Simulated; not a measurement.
# What a change does: geometry relaxation on PbO2

System: PbO2 (12 atoms in the cell).
Method of run A: DFT PBE, scalar-relativistic, plane waves, PAW, no spin polarisation.

The structure derives from a Materials Project entry. Text and figures count atoms from 1; the logs count them from 0 in places.

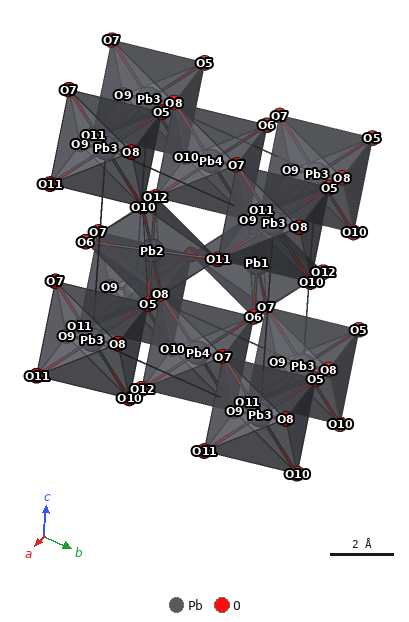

The structure as given in the input (polyhedral view of the cell of the calculation, seen slightly off an axis; polyhedra are completed across the faces of the cell; atoms are numbered from 1 in the order of the input).

### The input, run A
```yaml
crystal:
  lattice:
    - [-5.0790695402, 0.0, 3.4440577043]
    - [5.0790695402, 0.0, 3.4440577043]
    - [0.0, 5.0797068251, -3.4440577043]
  atoms:
    - { symbol: Pb, position: [0.25, 0.75, 0.5] }
    - { symbol: Pb, position: [0.75, 0.25, 0.5] }
    - { symbol: Pb, position: [1.0, 0.0, 0.0] }
    - { symbol: Pb, position: [0.5, 0.5, 0.0] }
    - { symbol: O, position: [0.0001165772, 0.3079262579, 0.3080428351] }
    - { symbol: O, position: [0.5001165772, 0.8079262579, 0.3080428351] }
    - { symbol: O, position: [0.9420737422, 0.7498834228, 0.1919571649] }
    - { symbol: O, position: [0.4420737421, 0.2498834228, 0.1919571649] }
    - { symbol: O, position: [0.5579262578, 0.7501165772, 0.8080428351] }
    - { symbol: O, position: [0.0579262578, 0.2501165773, 0.8080428351] }
    - { symbol: O, position: [0.9998834228, 0.6920737421, 0.6919571649] }
    - { symbol: O, position: [0.4998834228, 0.1920737421, 0.6919571649] }
basis:
  ecutwfc: 420
kpoints:
  mp_grid: { grid: [8, 8, 8] }
hamiltonian:
  xc: pbe
scf:
  occupations: { method: gaussian, width: 0.1 }
output:
  forces: true
  stress: true
  eigenvalues: true
relax:
  adjacent_minimum: "off"
  f_tol: 0.015
  max_steps: 60
  cell: { stress_tol: 0.15 }
```

Launched with:
```bash
dft run input.yaml --threads 2 --pin off --max-ram 5120MiB --backend cpu --events-out ev --progress --plain --runs-dir out
```

Hardware: 2 threads of Arm Neoverse V2, 24 GiB of memory available, shared host.

### Output, shortened to warnings, some set-up lines, iterations and results (run A)
```
Basis set: ecut = 420 eV, 3459 PW (Γ), exchange–correlation on 90×90×90 points (8 copies of the dense FFT grid, shifted against one another)
Symmetry: 16 space group operations
k-points: 95 of 512
Initial density: superposition of atomic densities (neutral atoms: chi_scale 0, normalization atom), corrected by the library's trained network
[...]
SCF iter   1: F=—  HF=-52154.919313 eV  |F-HF|=—  |Δ(HF+E_count)|=         —  Δρ=3.83e-3  dr2=2.00e-2  ethr=1.77e-3  ⟨swp⟩=7.0  Hψ=28187  notcnv=0  defer=145
SCF iter   2: F=—  HF=-52154.919448 eV  |F-HF|=—  |Δ(HF+E_count)|=   1.35e-4  Δρ=1.55e-3  dr2=2.55e-3  ethr=1.92e-5  ⟨swp⟩=2.1  Hψ=11829  notcnv=0  defer=221
SCF iter   3: F=—  HF=-52154.920157 eV  |F-HF|=—  |Δ(HF+E_count)|=   7.09e-4  Δρ=7.90e-4  dr2=1.16e-3  ethr=2.45e-6  ⟨swp⟩=1.2  Hψ=5802  notcnv=0  defer=221
SCF iter   4: F=—  HF=-52154.920668 eV  |F-HF|=—  |Δ(HF+E_count)|=   5.11e-4  Δρ=2.05e-4  dr2=1.24e-4  ethr=1.12e-6  ⟨swp⟩=2.1  Hψ=7756  notcnv=0  defer=221
SCF iter   5: F=—  HF=-52154.920741 eV  |F-HF|=—  |Δ(HF+E_count)|=   7.29e-5  Δρ=5.84e-5  dr2=1.02e-5  ethr=1.19e-7  ⟨swp⟩=2.2  Hψ=8415  notcnv=0  defer=221
[... 6 lines ...]
SCF iter   3: F=—  HF=-52154.920869 eV  |F-HF|=—  |Δ(HF+E_count)|=   3.32e-8  Δρ=2.86e-6  dr2=2.13e-8  ethr=4.45e-11  ⟨swp⟩=2.1  Hψ=7649  notcnv=0
SCF iter   4: F=—  HF=-52154.920869 eV  |F-HF|=—  |Δ(HF+E_count)|=   3.10e-8  Δρ=9.62e-7  dr2=1.49e-9  ethr=2.04e-11  ⟨swp⟩=2.0  Hψ=9683  notcnv=0
SCF iter   5: F=-52154.920869 eV  HF=-52154.920869 eV  |F-HF|=1.09e-10  |Δ(HF+E_count)|=  6.04e-10  Δρ=3.45e-7  dr2=2.34e-10  ethr=1.04e-12  ⟨swp⟩=9.1  Hψ=27247  notcnv=0
SCF 2 converged in 5 iterations: F = -52154.920869 eV  dr2 = 2.34e-10
relax step   2: F+E_penalty+E_count = -52154.92086883 eV  Δ(F+E_penalty+E_count) = -2.362e-8 eV  max|allowed force component| = 3.681e-3 eV/Å  Δτ_max = 0.0000 Å  P = +0.027 …
basis re-selected at this cell: Δ(F+E_penalty+E_count) = -2.362e-8 eV, ΔP = -0.000 GPa vs the last step (what re-selecting the basis moved, of the pressure what is left beyond the Pulay correction that the steps carried, after the strain that the cell walked since its last selection, with what the …
SCF converged after 5 iterations
Free energy (F): -52154.920869 eV
Harris-Foulkes:  -52154.920869 eV  (|F-HF|=1.09e-10)
Internal energy: -52154.915657 eV  (E = F + TS)
E sigma→0 (E₀):  -52154.918263 eV
Entropy (-TS):   -0.005212 eV (-0.434 meV/atom)
Fermi energy:    7.307532 eV
--- Per-component energies (eV) ---
  E_band       = -233.696708
  E_kinetic    = 2552.868349
  E_local      = -7048.512466  (includes V_loc(G=0)·N_el)
  E_nonlocal   = 1806.458464
  E_hartree    = 2704.325020
  E_xc         = -1451.412084
  E_vxc        = -1257.540742  (∫ρ·V_xc dr)
  E_paw        = -42932.026091  (= ΣΔE_a)
  E_vpaw       = -1695.640035  (= ΣTr[D̂ρ^β])
  E_aug_tail   = 0.018946  (compensation charges beyond the density's cutoff)
  E_ewald      = -7786.635794
  E_smearing   = -0.005212  (= −TS)
  E_closure    = 0.000000  (closes the sum)
  Σ components = -52154.920869   (vs F -52154.920869, Δ=0.00e0)
--- Forces (eV/Å), atoms counted from 1 ---
  atom   1  Pb     0.00000000     0.00000000     0.00000000
  atom   2  Pb     0.00000000     0.00000000     0.00000000
  atom   3  Pb    -0.00000000     0.00000000     0.00000000
  atom   4  Pb    -0.00000000     0.00000000     0.00000000
  atom   5  O      0.00363806     0.00368125     0.00000000
  atom   6  O      0.00363806     0.00368125     0.00000000
  atom   7  O      0.00363806    -0.00368125     0.00000000
  atom   8  O      0.00363806    -0.00368125     0.00000000
  atom   9  O     -0.00363806     0.00368125    -0.00000000
  atom  10  O     -0.00363806     0.00368125    -0.00000000
  atom  11  O     -0.00363806    -0.00368125     0.00000000
  atom  12  O     -0.00363806    -0.00368125     0.00000000
  max |Σ_I F_I| component: 1.73e-18 eV/Å
--- Stress (GPa, compression-positive) ---
        0.046241       0.000000       0.000000
        0.000000       0.045031       0.000000
        0.000000       0.000000      -0.010663
  P = ⅓ Tr σ = 0.0269 GPa (0.269 kbar)
--- Relaxed structure (1 steps of the walk, 1 accepted, 1 SCFs on fresh bases) ---
[...]
```

For run B the input was changed thus:
```diff
+  symmetry: { detect: false }
-  ecutwfc: 420
+  ecutwfc: "36.7 Ry"
-  mp_grid: { grid: [8, 8, 8] }
+  mp_grid: { grid: [6, 6, 6] }
```

Predict how the results change.

The free energy of run B is 3.7 meV per atom lower, the joint effect of these numerical settings, which can't be told apart here. The SCF takes 19 iterations over all geometry steps against 12. The irreducible k-points go from 95 to 112. On the same kind of shared host run B took about 5 times as long.

### Output, shortened to warnings, some set-up lines, iterations and results (run B)
```
Basis set: ecut = 499.3289376138798 eV, 4489 PW (Γ), exchange–correlation on 90×90×90 points (8 copies of the dense FFT grid, shifted against one another)
Symmetry: 1 space group operations
k-points: 112 of 216 (time reversal used)
Initial density: superposition of atomic densities (neutral atoms: chi_scale 0, normalization atom), corrected by the library's trained network
[...]
SCF iter   1: F=—  HF=-52154.957522 eV  |F-HF|=—  |Δ(HF+E_count)|=         —  Δρ=3.60e-3  dr2=1.92e-2  ethr=1.77e-3  ⟨swp⟩=7.1  Hψ=33932  notcnv=0  defer=198
SCF iter   2: F=—  HF=-52154.966142 eV  |F-HF|=—  |Δ(HF+E_count)|=   8.62e-3  Δρ=4.25e-3  dr2=2.52e-2  ethr=1.84e-5  ⟨swp⟩=2.1  Hψ=14634  notcnv=0  defer=483
SCF iter   3: F=—  HF=-52154.959317 eV  |F-HF|=—  |Δ(HF+E_count)|=   6.82e-3  Δρ=6.95e-4  dr2=6.29e-4  ethr=1.84e-5  ⟨swp⟩=2.2  Hψ=11975  notcnv=0  defer=483
SCF iter   4: F=—  HF=-52154.959160 eV  |F-HF|=—  |Δ(HF+E_count)|=   1.57e-4  Δρ=6.55e-5  dr2=6.31e-6  ethr=6.05e-7  ⟨swp⟩=2.2  Hψ=12228  notcnv=0  defer=483
SCF iter   5: F=—  HF=-52154.959013 eV  |F-HF|=—  |Δ(HF+E_count)|=   1.47e-4  Δρ=2.10e-5  dr2=7.87e-7  ethr=6.07e-9  ⟨swp⟩=2.8  Hψ=12795  notcnv=0  defer=483
[... 17 lines ...]
SCF iter   1: F=—  HF=-52154.965510 eV  |F-HF|=—  |Δ(HF+E_count)|=         —  Δρ=5.72e-6  dr2=3.67e-8  ethr=1.49e-7  ⟨swp⟩=4.0  Hψ=53571  notcnv=0
SCF iter   2: F=—  HF=-52154.965372 eV  |F-HF|=—  |Δ(HF+E_count)|=   1.38e-4  Δρ=5.40e-6  dr2=5.64e-8  ethr=3.53e-11  ⟨swp⟩=4.2  Hψ=20822  notcnv=0
SCF iter   3: F=-52154.965372 eV  HF=-52154.965372 eV  |F-HF|=8.08e-10  |Δ(HF+E_count)|=   1.61e-8  Δρ=9.36e-7  dr2=1.03e-9  ethr=1.04e-12  ⟨swp⟩=9.4  Hψ=45737  notcnv=0
SCF 4 converged in 3 iterations: F = -52154.965372 eV  dr2 = 1.03e-9
relax step   4: F+E_penalty+E_count = -52154.96537174 eV  Δ(F+E_penalty+E_count) = -1.376e-5 eV  max|allowed force component| = 1.763e-3 eV/Å  Δτ_max = 0.0000 Å  P = -0.000 …
basis re-selected at this cell: Δ(F+E_penalty+E_count) = -1.376e-5 eV, ΔP = +0.000 GPa vs the last step (what re-selecting the basis moved, of the pressure what is left beyond the Pulay correction that the steps carried, after the strain that the cell walked since its last selection, with what the …
WARN: the relaxation ended near the 16 symmetry operations of its rattled start. A stable structure does so, and so can a saddle point along a move or strain that wasn't checked. `relax.random_displacement` or `relax.escape_saddle: true` tries the moves, and a distorted `crystal.lattice` a strain
SCF converged after 3 iterations
Free energy (F): -52154.965372 eV
Harris-Foulkes:  -52154.965372 eV  (|F-HF|=8.08e-10)
Internal energy: -52154.957098 eV  (E = F + TS)
E sigma→0 (E₀):  -52154.961235 eV
Entropy (-TS):   -0.008273 eV (-0.689 meV/atom)
Fermi energy:    7.265587 eV
--- Per-component energies (eV) ---
  E_band       = -235.062717
  E_kinetic    = 2551.461457
  E_local      = -7052.838371  (includes V_loc(G=0)·N_el)
  E_nonlocal   = 1807.347342
  E_hartree    = 2705.754224
  E_xc         = -1451.144709
  E_vxc        = -1257.164796  (∫ρ·V_xc dr)
  E_paw        = -42931.942039  (= ΣΔE_a)
  E_vpaw       = -1695.385185  (= ΣTr[D̂ρ^β])
  E_aug_tail   = 0.007855  (compensation charges beyond the density's cutoff)
  E_ewald      = -7783.602858
  E_smearing   = -0.008273  (= −TS)
  E_closure    = -0.000000  (closes the sum)
  Σ components = -52154.965372   (vs F -52154.965372, Δ=0.00e0)
--- Forces (eV/Å), atoms counted from 1 ---
  atom   1  Pb     0.00036713     0.00027316    -0.00081884
  atom   2  Pb    -0.00167242     0.00059920     0.00145602
  atom   3  Pb    -0.00059711    -0.00077927     0.00088772
  atom   4  Pb     0.00015122     0.00025752     0.00028156
  atom   5  O      0.00000173     0.00034864     0.00093297
  atom   6  O      0.00003917     0.00048375    -0.00080283
  atom   7  O     -0.00022168     0.00030939    -0.00060166
  atom   8  O      0.00036530    -0.00082688    -0.00059970
  atom   9  O      0.00091031     0.00049604     0.00034517
  atom  10  O      0.00070535    -0.00060465    -0.00005111
  atom  11  O      0.00081572     0.00004613    -0.00176365
  atom  12  O     -0.00086101    -0.00060346     0.00073236
  max |Σ_I F_I| component: 3.71e-6 eV/Å
--- Stress (GPa, compression-positive) ---
[...]
```

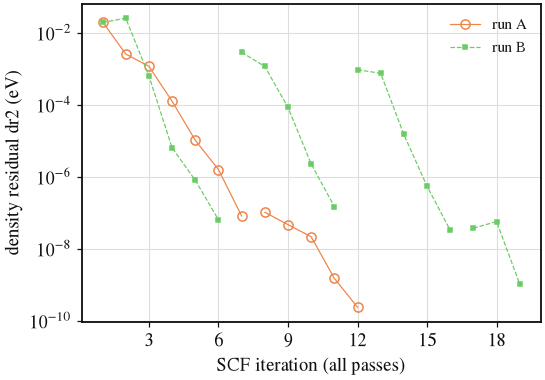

Convergence of the two runs: density residual dr2 against the SCF iteration. A break in a curve parts two SCF passes. Run A takes 12 iterations in all, and run B takes 19.

### The two runs side by side

```csv
quantity,run A,run B
outcome,converged,converged
free energy per atom (eV),−4346.2434,−4346.2471
"energy per atom, smearing taken to zero (eV)",−4346.2432,−4346.2468
pressure (GPa),0.03,0.00
volume per atom (Å³),14.81,14.83
largest force (eV/Å),0.005,0.002
SCF iterations,12,19
irreducible k-points,95,112
wall time (shared host),58 s,4.8 min
```

For both runs: Spin–orbit coupling is left out, which matters for Pb. For run B: These settings are looser than, or depart from, a standard set-up, so the numbers are not reference values for this system.
